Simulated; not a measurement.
# CH₈N₂Si: a spread of methods and bases, part 2 of 2

Gaussian basis; the settings change from run to run. Earlier steps stand in the parts before.

## Step 7: wB97/6-31++G**

Set apart from the defaults: charge +1, multiplicity 2.

in.yaml reads:

```yaml
crystal:
  periodic: [false, false, false]
  atoms:
    - {symbol: C, position_ang: [-0.816424, 1.260394, -0.464592]}
    - {symbol: Si, position_ang: [-0.142330, -0.286049, 0.337493]}
    - {symbol: N, position_ang: [1.339390, -0.148586, 1.187760]}
    - {symbol: N, position_ang: [0.123782, -1.399020, -0.942071]}
    - {symbol: H, position_ang: [-0.114417, 1.661929, -1.200250]}
    - {symbol: H, position_ang: [-0.998455, 2.031891, 0.287778]}
    - {symbol: H, position_ang: [-1.765553, 1.064870, -0.972760]}
    - {symbol: H, position_ang: [-1.106736, -0.713448, 1.397793]}
    - {symbol: H, position_ang: [2.189565, 0.134081, 0.728920]}
    - {symbol: H, position_ang: [1.351637, 0.061050, 2.171232]}
    - {symbol: H, position_ang: [-0.478307, -1.407198, -1.748490]}
    - {symbol: H, position_ang: [0.494848, -2.315015, -0.748913]}
basis:
  gaussian: {orbitals: "6-31++G**"}
total_charge: 1
magnetization: {spin_polarized: true, initial_magnetization: 1}
hamiltonian: {xc: {name: wB97}}
output: {forces: true}
```

Started as:

```
> dft run in.yaml --threads 4 --pin off --events-out ev --progress --plain --max-ram 10444MiB
```

The program printed, cut to the lines that bear on the results:

```text
Functional definition: wB97
  name "wB97"
  cite "Chai & Head-Gordon, J. Chem. Phys. 128, 084106 (2008) doi:10.1063/1.2834918"
  cite "Becke, J. Chem. Phys. 107, 8554 (1997) doi:10.1063/1.475007"
[...]
  # The coefficients of nought are those of the uniform gas.
[...]
      + integral(e_c_pw_opposite_spin*poly(b97_u_opposite, 1, cos1, cos2, cos3, cos4))
1331 factors; their error is unknown
484 factors; integrals over basis functions are off by at most 1.6e-5 eV
[...]
mean field -12016.54834158 eV, -441.6000064439 hartree, gradient 1.2e-5 eV, S^2 0.763037; 2 other end points of the search recorded, 0 dependent functions left out
[...]
reference -12016.54832121 eV, -441.6000056954 hartree; 21, 20 occupied and 107, 108 virtual orbitals, 1331 factors
Total energy: -12016.54832121 eV, -441.6000056954 hartree
[...]
Atom 2 at     1.339390    -0.148586     1.187760 Å, force     0.238854     1.020977    -0.154729 eV/Å
Atom 3 at     0.123782    -1.399020    -0.942071 Å, force    -0.277078    -0.141045     0.894860 eV/Å
Atom 4 at    -0.114417     1.661929    -1.200250 Å, force     0.121757    -0.030344    -0.016652 eV/Å
Atom 5 at    -0.998455     2.031891     0.287778 Å, force    -0.012793     0.048766     0.066604 eV/Å
Atom 6 at    -1.765553     1.064870    -0.972760 Å, force    -0.061924    -0.456775     0.108140 eV/Å
Atom 7 at    -1.106736    -0.713448     1.397793 Å, force     0.131917    -0.177923    -0.112331 eV/Å
Atom 8 at     2.189565     0.134081     0.728920 Å, force     0.738242    -0.261679    -0.236604 eV/Å
Atom 9 at     1.351637     0.061050     2.171232 Å, force     0.149435    -0.128212     0.722051 eV/Å
Atom 10 at    -0.478307    -1.407198    -1.748490 Å, force     0.020747     0.143895    -0.511470 eV/Å
Atom 11 at     0.494848    -2.315015    -0.748913 Å, force     0.344361    -0.320928    -0.117512 eV/Å
Dipole moment:     0.280674     0.009851     0.214537 e Å
```

Wall time 16 s (4 threads of Arm Neoverse V2, shared host); peak memory 0.52 GiB.

Largest force 2.017 eV/Å, ⟨S²⟩ 0.763.

## Step 8: B97M-V/aug-cc-pVDZ

Edit in.yaml of step 7 so:

```diff
@@ -16,6 +16,4 @@
 basis:
-  gaussian: {orbitals: "6-31++G**"}
-total_charge: 1
-magnetization: {spin_polarized: true, initial_magnetization: 1}
-hamiltonian: {xc: {name: wB97}}
+  gaussian: {orbitals: aug-cc-pVDZ}
+hamiltonian: {xc: {name: B97M-V}}
 output: {forces: true}
```

The command is unchanged.

The program printed, cut to the lines that bear on the results:

```text
Functional definition: B97M-V
  name "B97M-V"
  cite "Mardirossian & Head-Gordon, J. Chem. Phys. 142, 074111 (2015) doi:10.1063/1.4907719"
  cite "Becke, J. Chem. Phys. 107, 8554 (1997) doi:10.1063/1.475007"
  cite "Vydrov & Van Voorhis, J. Chem. Phys. 133, 244103 (2010) doi:10.1063/1.3521275"
  # Of w^i u^j: cxij and so on, Table III.
[...]
  gx(w, u) = cx00 + cx01*u + cx02*u^2 + (cx10 + cx11*u)*w
  gss(w, u) = css00 + css02*u^2 + css10*w + (css32*w^3 + css42*w^4)*u^2
  gos(w, u) = cos00 + cos01*u + cos03*u^3 + cos10*w + cos32*w^3*u^2
[...]
      + integral(e_c_pw_mod_opposite_spin*gos(b97_w_opposite, b97_u_opposite)) + vv10(b, c)
1553 factors; their error is unknown
[...]
mean field -12024.96408203 eV, -441.9092792012 hartree, gradient 3.7e-5 eV, S^2 0.000000; 0 other end points of the search recorded, 0 dependent functions left out
[...]
Atom 2 at     1.339390    -0.148586     1.187760 Å, force     0.491606    -0.130066     0.299020 eV/Å
Atom 3 at     0.123782    -1.399020    -0.942071 Å, force     0.242768    -0.296784    -0.439229 eV/Å
Atom 4 at    -0.114417     1.661929    -1.200250 Å, force     0.026420     0.031791    -0.038340 eV/Å
Atom 5 at    -0.998455     2.031891     0.287778 Å, force    -0.007918     0.040923     0.010702 eV/Å
Atom 6 at    -1.765553     1.064870    -0.972760 Å, force    -0.041712     0.010838    -0.031156 eV/Å
Atom 7 at    -1.106736    -0.713448     1.397793 Å, force    -0.112707    -0.051050     0.158291 eV/Å
Atom 8 at     2.189565     0.134081     0.728920 Å, force     0.023554     0.050028     0.036931 eV/Å
Atom 9 at     1.351637     0.061050     2.171232 Å, force     0.051113     0.053520    -0.012449 eV/Å
Atom 10 at    -0.478307    -1.407198    -1.748490 Å, force    -0.020854    -0.081748     0.006533 eV/Å
Atom 11 at     0.494848    -2.315015    -0.748913 Å, force    -0.058316    -0.035966    -0.045954 eV/Å
Dipole moment:     0.077256     0.035844    -0.088828 e Å
```

It took 8 s on 4 threads of Arm Neoverse V2, shared host.

Largest force 0.703 eV/Å, dipole 0.59 D.

## Step 9: r2SCAN50/cc-pVDZ

This run has coordinates scaled by 0.96, D3(BJ) with three-body dispersion, high accuracy.

in.yaml reads:

```yaml
crystal:
  periodic: [false, false, false]
  atoms:
    - {symbol: C, position_ang: [-0.783767, 1.209978, -0.446008]}
    - {symbol: Si, position_ang: [-0.136637, -0.274607, 0.323994]}
    - {symbol: N, position_ang: [1.285814, -0.142642, 1.140249]}
    - {symbol: N, position_ang: [0.118831, -1.343059, -0.904388]}
    - {symbol: H, position_ang: [-0.109841, 1.595452, -1.152240]}
    - {symbol: H, position_ang: [-0.958517, 1.950615, 0.276267]}
    - {symbol: H, position_ang: [-1.694931, 1.022276, -0.933850]}
    - {symbol: H, position_ang: [-1.062466, -0.684910, 1.341882]}
    - {symbol: H, position_ang: [2.101983, 0.128718, 0.699763]}
    - {symbol: H, position_ang: [1.297572, 0.058608, 2.084383]}
    - {symbol: H, position_ang: [-0.459175, -1.350910, -1.678550]}
    - {symbol: H, position_ang: [0.475054, -2.222414, -0.718956]}
basis:
  gaussian: {orbitals: cc-pVDZ}
hamiltonian: {xc: {name: r2SCAN50}, dispersion: d3bjatm}
accuracy: high
output: {forces: true}
```

Same command.

The program printed, cut to the lines that bear on the results:

```text
Functional definition: r2SCAN50
  name "r2SCAN50"
  cite "Bursch, Neugebauer, Ehlert & Grimme, J. Chem. Phys. 156, 134105 (2022) doi:10.1063/5.0086040"
  cite "Furness, Kaplan, Ning, Perdew & Sun, J. Phys. Chem. Lett. 11, 8208 (2020) doi:10.1021/acs.jpclett.0c02405"
  cite "Furness, Kaplan, Ning, Perdew & Sun, J. Phys. Chem. Lett. 11, 9248 (2020) doi:10.1021/acs.jpclett.0c03077"
  parent r2scan
[...]
2422 factors; integrals over basis functions are off by at most 4.0e-9 eV
[...]
mean field -12022.24120031 eV, -441.8092151435 hartree, gradient 1.9e-8 eV, S^2 0.000000; 0 other end points of the search recorded, 0 dependent functions left out
[...]
reference -12022.24120080 eV, -441.8092151615 hartree; 21, 21 occupied and 79, 79 virtual orbitals, 2422 factors
Total energy: -12022.32500573 eV, -441.8122949359 hartree
[...]
Atom 2 at     1.285814    -0.142642     1.140249 Å, force     0.637909    -0.703078     0.400448 eV/Å
Atom 3 at     0.118831    -1.343059    -0.904388 Å, force     0.795856     0.036675    -0.843212 eV/Å
Atom 4 at    -0.109841     1.595452    -1.152240 Å, force     1.122579     0.639115    -1.179089 eV/Å
Atom 5 at    -0.958517     1.950615     0.276267 Å, force    -0.308248     1.252843     1.185895 eV/Å
Atom 6 at    -1.694931     1.022276    -0.933850 Å, force    -1.506249    -0.293755    -0.806770 eV/Å
Atom 7 at    -1.062466    -0.684910     1.341882 Å, force    -0.885141    -0.352534     0.926951 eV/Å
Atom 8 at     2.101983     0.128718     0.699763 Å, force     1.791381     0.578459    -0.928556 eV/Å
Atom 9 at     1.297572     0.058608     2.084383 Å, force     0.085014     0.430516     2.059417 eV/Å
Atom 10 at    -0.459175    -1.350910    -1.678550 Å, force    -1.217398    -0.060435    -1.705056 eV/Å
Atom 11 at     0.475054    -2.222414    -0.718956 Å, force     0.783493    -1.909778     0.356663 eV/Å
Dipole moment:     0.112735     0.013769    -0.082759 e Å
```

Run time: 8 s. Hardware: 4 threads of Arm Neoverse V2, shared host.

Largest force 2.106 eV/Å, dipole 0.67 D.

## Step 10: revPBE0/ANO-RCC-VTZP

This run has charge -1, multiplicity 2, D4 dispersion.

in.yaml reads:

```yaml
crystal:
  periodic: [false, false, false]
  atoms:
    - {symbol: C, position_ang: [-0.816424, 1.260394, -0.464592]}
    - {symbol: Si, position_ang: [-0.142330, -0.286049, 0.337493]}
    - {symbol: N, position_ang: [1.339390, -0.148586, 1.187760]}
    - {symbol: N, position_ang: [0.123782, -1.399020, -0.942071]}
    - {symbol: H, position_ang: [-0.114417, 1.661929, -1.200250]}
    - {symbol: H, position_ang: [-0.998455, 2.031891, 0.287778]}
    - {symbol: H, position_ang: [-1.765553, 1.064870, -0.972760]}
    - {symbol: H, position_ang: [-1.106736, -0.713448, 1.397793]}
    - {symbol: H, position_ang: [2.189565, 0.134081, 0.728920]}
    - {symbol: H, position_ang: [1.351637, 0.061050, 2.171232]}
    - {symbol: H, position_ang: [-0.478307, -1.407198, -1.748490]}
    - {symbol: H, position_ang: [0.494848, -2.315015, -0.748913]}
basis:
  gaussian: {orbitals: ANO-RCC-VTZP}
total_charge: -1
magnetization: {spin_polarized: true, initial_magnetization: 1}
hamiltonian: {xc: {name: revPBE0}, dispersion: d4}
```

Same command.

The program printed, cut to the lines that bear on the results:

```text
Functional definition: revPBE0
  name "revPBE0"
  cite "Zhang & Yang, Phys. Rev. Lett. 80, 890 (1998) doi:10.1103/PhysRevLett.80.890"
  cite "Adamo & Barone, J. Chem. Phys. 110, 6158 (1999) doi:10.1063/1.478522"
  cite "Perdew, Burke & Ernzerhof, Phys. Rev. Lett. 77, 3865 (1996) doi:10.1103/PhysRevLett.77.3865"
[...]
1528 factors; their error is unknown
[...]
mean field -12043.89396801 eV, -442.6049396797 hartree, gradient 7.2e-6 eV, S^2 0.750198; 10 other end points of the search recorded, 0 dependent functions left out
reference -12043.89401873 eV, -442.6049415436 hartree; 22, 21 occupied and 214, 215 virtual orbitals, 1528 factors
Total energy: -12044.50442469 eV, -442.6273735490 hartree
Relativity: scalar
```

Run time: 24 s. Hardware: 4 threads of Arm Neoverse V2, shared host; peak memory 1.2 GiB.

⟨S²⟩ 0.750.

## Step 11: The runs in one table

```csv
level,charge,multiplicity,geometry,functions,energy (eV),time
B3LYP/def2-TZVPD,0,1,relaxed,226,-12030.484,6.5 s
B3LYP/cc-pVTZ-DK,0,1,relaxed,236,-12048.459,3.5 s
r2SCAN50/def2-TZVPD,0,1,"shaken, point charge",226,-12031.608,3.8 s
revPBE0/6-31G,1,2,relaxed,56,-12012.406,0.85 s
wPBEh/ANO-RCC-VTZP,0,1,relaxed,236,-12040.705,66 s
wB97/6-31++G**,1,2,relaxed,128,-12016.548,16 s
B97M-V/aug-cc-pVDZ,0,1,relaxed,168,-12024.964,8 s
r2SCAN50/cc-pVDZ,0,1,scaled,100,-12022.325,8 s
revPBE0/ANO-RCC-VTZP,-1,2,relaxed,236,-12044.504,24 s
```

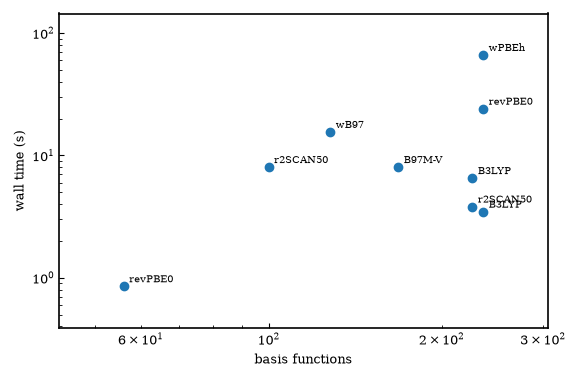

Wall time against the number of basis functions (shared host).

## Step 12: Summary of results

What follows sums up all 2 parts.

| quantity | value |
| --- | --- |
| runs | 9 |
| quickest | revPBE0/6-31G, 0.85 s |
| slowest | wPBEh/ANO-RCC-VTZP, 66 s |
| spread of total energies, same state and geometry | 23.5 eV |
| dipole, same state and geometry | 0.45 to 0.59 D |

**Reading.** Run time spans a factor of 78, from revPBE0/6-31G to wPBEh/ANO-RCC-VTZP. The jobs differ in tasks and options as well as level. Total energies at one charge and spin differ by 23 eV between levels, so only differences within one level mean anything. Some of these runs are scalar-relativistic and others not, which shifts the totals of all-electron atoms past neon by eV; core potentials, where a basis has them, take the core out of the total altogether. At the PBE0-D4/def2-TZVP geometry and in the same state, runs without warnings or point charges leave forces up to 0.70 eV/Å (B97M-V/aug-cc-pVDZ), against 2.1 eV/Å where the atoms were moved. At that geometry and state the dipole changes by 32 % between the lowest and highest value.
